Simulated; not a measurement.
# H_S in CdS (F-43m), charge +2

How does the lattice of CdS (F-43m) respond to H_S at charge +2, and which states lie at the filling edge? The model is a cell of 54 host atoms with 1 S taken out and 1 H put in.

Main program and level: unnamed code; plane-wave PAW DFT, r2SCAN; relaxation and single points of a defect supercell at fixed charge in a uniform background.

## 1. The starting structure

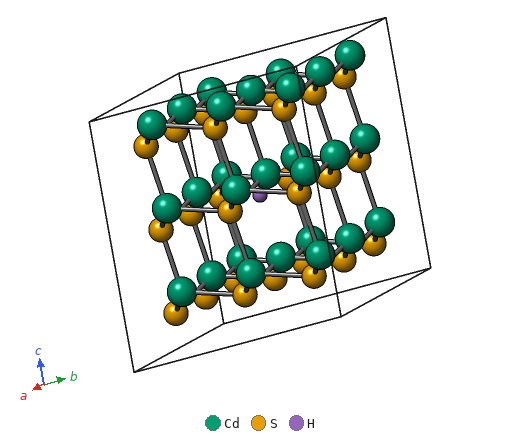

Start, viewed slightly off an axis; cadmium teal, sulfur orange, hydrogen purple.

The cell holds 54 atoms: 27 Cd, 26 S and 1 H. Cell: a = 12.471 Å, b = 12.471 Å, c = 12.471 Å, α = 60.0°, β = 60.0°, γ = 60.0°. It derives from CdS (space group F-43m). Nearest the centre at fractional (0.250, 0.583, 0.583): H10 at 0.00 Å, Cd35 at 2.55 Å, Cd29 at 2.55 Å, Cd17 at 2.55 Å, Cd33 at 2.55 Å, S12 at 4.16 Å, S16 at 4.16 Å, S26 at 4.16 Å. The cell carries charge +2.

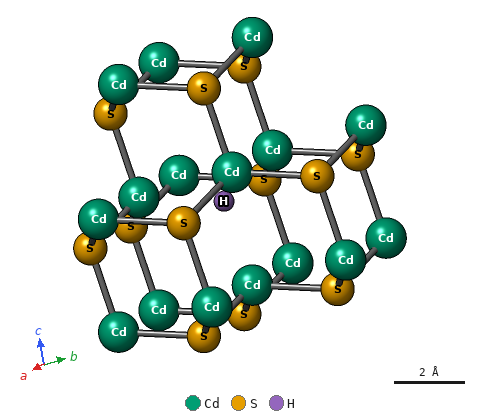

The atoms within 5 Å of the centre.

Coordinates:

```xyz
54
Lattice="0.0000 8.8180 8.8180 8.8180 0.0000 8.8180 8.8180 8.8180 0.0000" Properties=species:S:1:pos:R:3 pbc="T T T"
Cd    0.0000    0.0000    0.0000
S     4.4090    4.4090    4.4090
Cd    2.9393    2.9393    0.0000
S     7.3484    7.3484    4.4090
Cd    5.8787    5.8787    0.0000
S    10.2877   10.2877    4.4090
Cd    2.9393    0.0000    2.9393
S     7.3484    4.4090    7.3484
Cd    5.8787    2.9393    2.9393
H    10.2877    7.3484    7.3484
Cd    8.8180    5.8787    2.9393
S    13.2270   10.2877    7.3484
Cd    5.8787    0.0000    5.8787
S    10.2877    4.4090   10.2877
Cd    8.8180    2.9393    5.8787
S    13.2270    7.3484   10.2877
Cd   11.7574    5.8787    5.8787
S    16.1664   10.2877   10.2877
Cd    0.0000    2.9393    2.9393
S     4.4090    7.3484    7.3484
Cd    2.9393    5.8787    2.9393
S     7.3484   10.2877    7.3484
Cd    5.8787    8.8180    2.9393
S    10.2877   13.2270    7.3484
Cd    2.9393    2.9393    5.8787
S     7.3484    7.3484   10.2877
Cd    5.8787    5.8787    5.8787
S    10.2877   10.2877   10.2877
Cd    8.8180    8.8180    5.8787
S    13.2270   13.2270   10.2877
Cd    5.8787    2.9393    8.8180
S    10.2877    7.3484   13.2270
Cd    8.8180    5.8787    8.8180
S    13.2270   10.2877   13.2270
Cd   11.7574    8.8180    8.8180
S    16.1664   13.2270   13.2270
Cd    0.0000    5.8787    5.8787
S     4.4090   10.2877   10.2877
Cd    2.9393    8.8180    5.8787
S     7.3484   13.2270   10.2877
Cd    5.8787   11.7574    5.8787
S    10.2877   16.1664   10.2877
Cd    2.9393    5.8787    8.8180
S     7.3484   10.2877   13.2270
Cd    5.8787    8.8180    8.8180
S    10.2877   13.2270   13.2270
Cd    8.8180   11.7574    8.8180
S    13.2270   16.1664   13.2270
Cd    5.8787    5.8787   11.7574
S    10.2877   10.2877   16.1664
Cd    8.8180    8.8180   11.7574
S    13.2270   13.2270   16.1664
Cd   11.7574   11.7574   11.7574
S    16.1664   16.1664   16.1664
```

The host's dielectric constants go in as inputs: 6.49 for the electrons alone, 10.34 with the ions, computed on the host (DFPT, PBEsol, on the r2SCAN cell), and a cell off the functional's own equilibrium shifts the ionic part.

The cell's shortest repeat is 12.5 Å.

Spin is on, and the cell's moment is fixed at 1 μB.

## 2. Relaxation, r2SCAN

Each atom starts 0.05 Å or so off its site in a random direction: a symmetric start keeps its symmetry, and would miss off-centre moves and Jahn–Teller distortions. Forces are taken at one point at (¼, ¼, ¼). The cell holds 2 electrons fewer than the neutral one, with a uniform background that keeps it neutral on the whole. The electron count is odd, so at least one spin is unpaired; this run locks the moment at 1 μB.

A first try with fixed occupations did not converge (196 cycles in all, 21 s). This run has a Fermi–Dirac width of 0.01 eV.

File qp2_M1.relax_smeared/input.yaml:

```yaml
crystal:
  lattice:
    - [0.0, 2.93934323, 2.93934323]
    - [2.93934323, 0.0, 2.93934323]
    - [2.93934323, 2.93934323, 0.0]
  atoms:
    - { symbol: Cd, position: [0.0, 0.0, 0.0] }
    - { symbol: S, position: [0.75, 0.75, 0.75] }
  supercell: [3, 3, 3]
  defects: [{ substitution: { at: 9, symbol: H } }]
total_charge: 2
basis:
  ecutwfc: 500
  xc_grid: 2
hamiltonian:
  xc: r2scan
  pseudopotentials: { kind: paw, paw: { folder: soft_1 } }
kpoints:
  mp_grid: { grid: [1, 1, 1], shift: [0.25, 0.25, 0.25] }
magnetization:
  spin_polarized: true
  initial_magnetization: 1
  spin_locking: { lock_magnetization: hard }
scf:
  occupations: { method: fermi_dirac, width: 0.01 }
  max_iter: 100
output:
  forces: true
  charged_corrections: { epsilon: 6.49, static_epsilon: 10.34 }
relax:
  f_tol: 0.02
  max_steps: 80
  random_displacement: { amplitude: 0.05, seed: 2815 }
checkpoint:
  write: "../qp2_M1.relax_smeared.run"
  compress: false
  write_wavefunctions: true
  write_every: 100000
```

Launch:

```
$ dft run input.yaml --threads 32 --pin off --max-ram 56524MiB --backend cuda --events-out ev --progress --plain --runs-dir out --max-vram 78GiB
```

Output:

```text
Warning: This run holds its total moment fixed (magnetization.spin_locking.lock_magnetization: hard) and mixes its density by anderson or broyden (scf.mixing.algorithm, typed or taken by auto). Slabs  [...]
Engine: dft, aarch64-unknown-linux-gnu
[...]
Pseudopotential: Cd, paw, valence charge 20, recommended cutoff 500 eV (meta_gga), soft_1/Cd.paw
Pseudopotential: S, paw, valence charge 6, recommended cutoff 500 eV (meta_gga), soft_1/S.paw
Pseudopotential: H, paw, valence charge 1, recommended cutoff 500 eV (meta_gga), soft_1/H.paw
Functional definition: r2SCAN
[...]
Crystal: 54 atoms, lattice volume = 1371.338 Å³
Basis set: ecut = 500 eV, 34717 PW (Γ), exchange–correlation on 192×192×192 points (8 copies of the dense FFT grid, shifted against one another)
[...]
spin=Collinear: Kerker preconditioning applied to the charge; magnetization (m = ρ↑ − ρ↓) channel mixes plain (no charge-response kernel on spin).
SCF iter   2: F=—  HF=-246861.733962 eV  |F-HF|=—  |Δ(HF+E_count)|=    1.95e0  Δρ=1.31e-2 (↑1.31e-2 ↓1.29e-2)  dr2=8.07e0  dr2_τ=1.26e-1  dr2_m=7.07e-4  M=1.000 μB ∫|m|=1.150 μB  β_m=1.20  ethr=2.41e- [...]
preconditioner: auto → Resta (q_TF=auto, 2.436 Å⁻¹)  ε∞=4.3  [insulator: Δε(μ)=0.026 eV  Ē_g=12.133 eV  σ=0.010 eV  W_gap=0.57  n_scr=330 (ndim 8)  ℏωp=21.9 eV  f_vac=0.083  D(μ)=33.64/eV (n_scr^D=180 [...]
[...]
SCF 1 converged in 18 iterations: F = -246861.661401 eV  dr2 = 1.88e-7
[...]
SCF 8 converged in 9 iterations: F = -246862.520617 eV  dr2 = 3.82e-6
[...]
SCF 10 converged in 11 iterations: F = -246862.522656 eV  dr2 = 1.84e-9
[...]
SCF 11 converged in 2 iterations: F = -246862.522656 eV  dr2 = 1.70e-9
[...]
--- Relaxed structure (10 steps of the walk, 10 accepted, 0 SCFs on fresh bases) ---
[...]
```

The job ended after 22 s (1 × NVIDIA GB200 with 32 threads of Arm Neoverse V2, shared host; peak memory 3.1 GiB; 65 s of CPU time).

The steps of the relaxation:

```
step  energy less that of the first step (eV)  largest force component (eV/Å)
   1                                   0.0000                          0.6307
   2                                  -0.5029                          0.2074
   3                                  -0.5433                          0.0742
   4                                  -0.5714                          0.1138
   5                                  -0.6490                          0.2137
   6                                  -0.7102                          0.2374
   7                                  -0.8027                          0.1678
   8                                  -0.8592                          0.0370
   9                                  -0.8607                          0.0262
  10                                  -0.8613                          0.0114
```

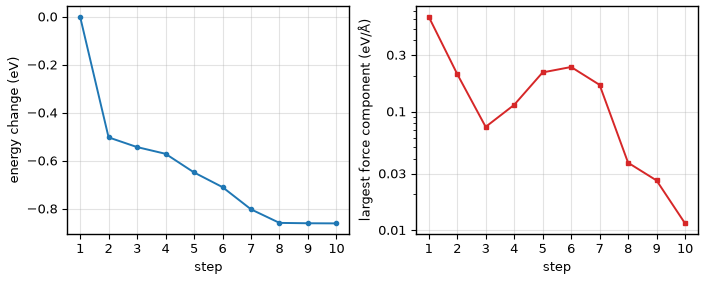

Energy and largest force along the relaxation.

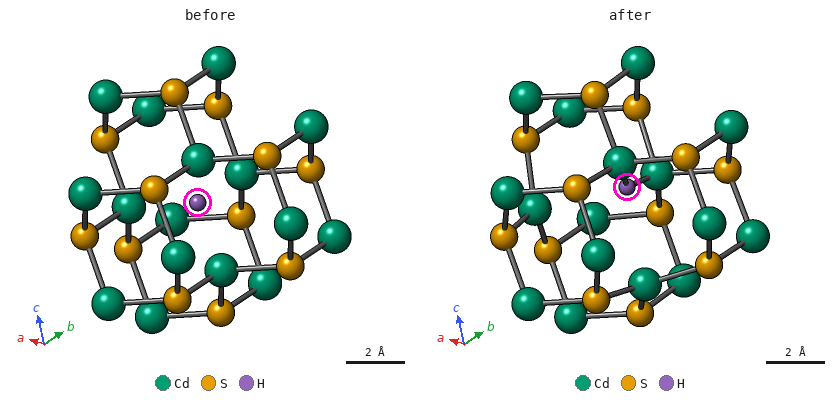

Before and after: the atoms that start within 5 Å of the centre. H10, which moves most, is ringed if it is among them.

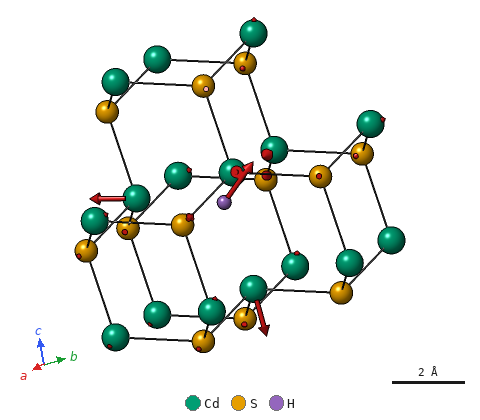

Displacements in the relaxation from the typed sites near the centre, exaggerated, the mean shift taken out; the longest in the cell stands for 0.66 Å.

The atoms that moved most (Å, from the sites as typed, ahead of the random displacement, the mean shift of all atoms taken out):

```csv
atom,dx,dy,dz,length
H10,0.658,0.001,0.000,0.658
Cd33,-0.341,-0.303,0.295,0.543
Cd29,-0.336,0.296,-0.301,0.540
Cd17,-0.031,0.210,0.209,0.298
Cd35,-0.045,-0.198,-0.198,0.284
S46,0.098,0.110,0.110,0.184
S28,0.085,-0.090,-0.089,0.153
Cd31,-0.074,-0.066,0.001,0.100
```

The largest force component ends at 0.0114 eV/Å, within the tolerance of 0.02 eV/Å. The energy fell by 0.86 eV, counted from the randomly displaced start.

Neighbours of H10 at the end:

```csv
atom,distance (Å)
Cd17,1.946
Cd35,1.955
Cd29,3.511
Cd33,3.514
S12,3.669
S16,3.669
S48,3.670
S52,3.670
```

## 3. Levels and charges at this geometry

The relaxed structure is kept and the sampling changed to a 2×2×2 shifted mesh. This run also reports how far each state near the gap is spread, and the spin density at the nuclei.

The sampling is now a 2×2×2 shifted mesh.

File qp2_M1.point/input.yaml:

```yaml
crystal:
  checkpoint: "../qp2_M1.relax_smeared.run"
  host: checkpoint
total_charge: 2
basis:
  ecutwfc: 500
  xc_grid: 2
hamiltonian:
  xc: r2scan
  pseudopotentials: { kind: paw, paw: { folder: soft_1 } }
kpoints:
  mp_grid: { grid: [2, 2, 2], shift: [0.5, 0.5, 0.5] }
magnetization:
  spin_polarized: true
  initial_magnetization: 1
  spin_locking: { lock_magnetization: hard }
scf:
  occupations: { method: fermi_dirac, width: 0.01 }
  max_iter: 100
output:
  forces: true
  eigenvalues: true
  charged_corrections:
    epsilon: 6.49
    static_epsilon: 10.34
    defect_position: [0.25, 0.583333, 0.583333]
  eigenstates: { localisation: true }
  populations: true
  efg: {}
checkpoint:
  read: "../qp2_M1.relax_smeared.run"
  write: "../qp2_M1.point.run"
  compress: false
  write_wavefunctions: false
  write_every: 100000
```

Output:

```text
[...]
crystal.checkpoint: the structure is that of <dir>, a `relax` run, at its step 10: its result, under r2scan at a charge of 2 e; 54 atoms read, 0 with a starting moment; crystal.structure_sha256 for th [...]
Cd: output.efg is read without spin–orbit coupling, which moves field gradients at and beside such atoms by some per cent and up to a factor of two; PAW files take it under magnetization.noncollinear  [...]
[...]
Crystal: 54 atoms, lattice volume = 1371.338 Å³
Basis set: ecut = 500 eV, 34717 PW (Γ), exchange–correlation on 192×192×192 points (8 copies of the dense FFT grid, shifted against one another)
Bands: 418, of which v1, the nominal top of the filled ones, is band 348 counted from 1 (347 counted from 0)
[...]
k-points: 4 of 8 (time reversal used)
[...]
SCF 1 converged in 12 iterations: F = -246863.936081 eV  dr2 = 1.57e-8
[...]
SCF converged after 12 iterations
[...]
--- Löwdin populations: 54 sites ---
[...]
spilling = 0.006842 (of n_electrons = 695.000000)
[...]
```

The job ended after 11 s (1 × NVIDIA GB200 with 32 threads; peak memory 3.8 GiB).

Under r2SCAN at a 2×2×2 shifted mesh the largest force component on this structure is 0.04 eV/Å.

States next to the filling edge at the first k-point, on the run's own zero (eigenstates.tsv). The participation number counts the atoms that a state is spread over, of 54; bands count from 0.

```csv
spin,band,energy (eV),occupation,participation,largest share on,share
down,340,5.608,1.00,25.6,S34,0.08
down,341,5.614,1.00,28.7,S2,0.09
down,342,5.638,1.00,32.9,S20,0.05
down,343,5.699,1.00,37.9,S54,0.05
down,344,5.779,1.00,34.5,S52,0.05
down,345,5.781,1.00,35.7,S28,0.05
down,346,6.100,0.00,32.1,S54,0.05
down,347,6.112,0.00,33.2,S54,0.05
down,348,8.190,0.00,52.3,Cd53,0.03
down,349,9.106,0.00,23.2,Cd35,0.12
down,350,9.425,0.00,24.2,Cd29,0.10
up,342,5.588,1.00,33.3,S52,0.05
up,343,5.681,1.00,38.0,S54,0.05
up,344,5.726,1.00,34.3,S38,0.05
up,345,5.729,1.00,35.6,S28,0.05
up,346,6.039,1.00,32.8,S54,0.05
up,347,6.053,1.00,33.9,S54,0.05
up,348,8.181,0.00,52.3,Cd53,0.03
up,349,9.099,0.00,22.9,Cd35,0.13
up,350,9.416,0.00,24.3,Cd29,0.10
up,351,9.559,0.00,22.2,Cd33,0.12
up,352,9.631,0.00,43.5,Cd27,0.04
```

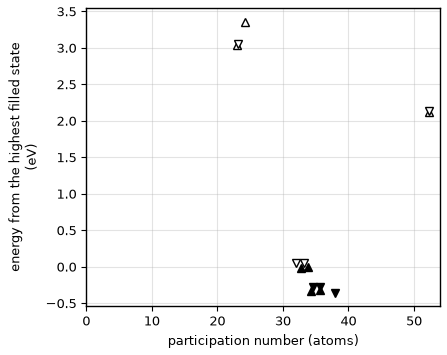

States next to the filling edge at the first k-point: energy against spread. Filled marks are occupied, open marks empty; triangles up and down are the spins.

The largest moments in the atoms' spheres: S54 0.05, S32 0.04, S24 0.04, S42 0.04, S50 0.04, S20 0.03 μB.

Isotropic hyperfine couplings from the contact spin densities (Fermi contact term with core polarisation, no dipolar part), the largest:

| atom | isotope | distance from the centre (Å) | contact spin density (e/Å³) | A (MHz) |
| --- | --- | --- | --- | --- |
| Cd37 | 111Cd | 7.62 | -0.458 | 64.6 |
| Cd1 | 111Cd | 7.62 | -0.447 | 63.1 |
| Cd39 | 111Cd | 7.63 | -0.413 | 58.3 |
| Cd43 | 111Cd | 7.63 | -0.413 | 58.3 |
| Cd9 | 111Cd | 7.61 | -0.388 | 54.7 |
| Cd13 | 111Cd | 4.94 | -0.382 | 53.9 |
| Cd5 | 111Cd | 4.94 | -0.382 | 53.9 |
| Cd15 | 111Cd | 4.84 | -0.351 | 49.5 |
| Cd11 | 111Cd | 4.84 | -0.350 | 49.4 |
| Cd51 | 111Cd | 4.84 | -0.350 | 49.4 |

From the caveats of place-levels on the r2SCAN run of this state at a 2×2×2 shifted mesh, each cut to its opening words:

- charge +2 (1 μB): it parts from the run at its places by a charge that spreads by about 4.2 Å along one vector (1.8 Å or more is wide), by its potential at epsilon 6.49, taken [...]
- charge +2 (1 μB): a band-filling correction moves a carrier to the host's band edge, which changes its energy by -0.452 eV
- charge +2 (1 μB): its moments are held at its close (magnetization.spin_locking), by a field of 0.039 eV a Bohr magneton, and its energy and levels are of the state that this [...]
- charge +2 (1 μB): flagged: stability check not made

## 4. Outcome

| Item | Value |
| --- | --- |
| charge | +2 |
| total moment | 1.00 μB, locked in the input |
| energy gained in the first finished relaxation of this state as set up | 0.86 eV, from the randomly displaced start |
| largest displacement from the ideal sites | 0.66 Å |
| neighbours of H10 | Cd 1.95, Cd 1.95, Cd 3.51, Cd 3.51, S 3.67, S 3.67, S 3.67, S 3.67 Å |
| move of H10 off its site | 0.66 Å |
| states at the filling edge | filled in part |
| largest moment in an atom's sphere | 0.05 μB on S54 |

In words: At charge +2 the cell relaxes by 0.86 eV from its start (a figure that depends in part on that start) in its first finished relaxation; after the last one (r2SCAN) atoms stand up to 0.66 Å from the ideal sites. place-levels (r2SCAN) holds charge +2 at 1 μB, and puts (+2/+1) at 0.00 eV (with band filling) above the valence top, with a gap of 1.54 eV. The energy fell by 0.861 eV from the randomly displaced start; against the sites as typed, H10 ends farthest off, by 0.66 Å, once the mean shift is taken out. H10 ends 0.66 Å from where it was put, so the defect's name tells the start alone. Against a neutral run at the same places, place-levels reads the difference in charge as wide (4.22 Å where it is widest against the cell, wide from 1.76 Å); the carrier so read can be that of either run. Under r2SCAN at a 2×2×2 shifted mesh, some levels at the filling edge are filled in part, under a smearing of 0.01 eV. Under r2SCAN at a 2×2×2 shifted mesh, the place-levels run that reads this state adds a band-filling term of -0.45 eV, which it does where it finds carriers beyond a band edge of the host. Under r2SCAN the spin or a carrier reads as spread out; as far as it is, those hyperfine couplings shrink as the cell grows and aren't those of a centre alone. Fixed occupations did not converge here, and a width of 0.01 eV did. Limits: r2SCAN makes the gap too small and tends to spread out bound carriers; spin–orbit coupling, which can matter with heavy atoms, is left out.

[Logs are printed without paths, hosts, clocks, repeated set-up lines and the standing remarks that a program may print on its own settings, such as how far it seeks lower states.]

[Hosts, paths, dates, database ids (printed as entryN), source tags and the programs' standing remarks are cut or masked in the printed files.]

[A defect's name tells the site on which it was built; relaxed atoms can leave that site.]

[For some hosts the program warned that the k-mesh of the response run may be too coarse for force constants and the static dielectric constant; such warnings are not shown here.]
